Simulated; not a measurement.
# The band structure of TaSe₂

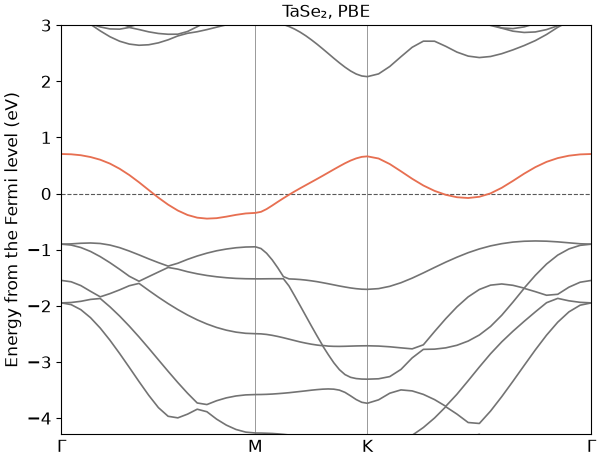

A single layer of TaSe₂ with a hexagonal cell, 3.3 Å from its lowest to its highest nuclei, a = 3.474 Å in the plane. These bands were calculated with the PBE functional (a plane-wave cutoff of 420 eV and 9 × 9 × 1 k-points). Zero is the Fermi level.

One band crosses the Fermi level on these lines, so there is no gap. It runs from −0.45 eV between M and Γ (about 25 % of the way from M) to 0.70 eV at Γ. Spin–orbit coupling is left out.

Cost of the run (SCF and bands, PBE, TaSe2, 3 atoms, k-mesh 9×9×1, cutoff 420 eV): 3.6 s of wall time on 4 threads of AMD EPYC 7B13 (Zen 3), shared host.
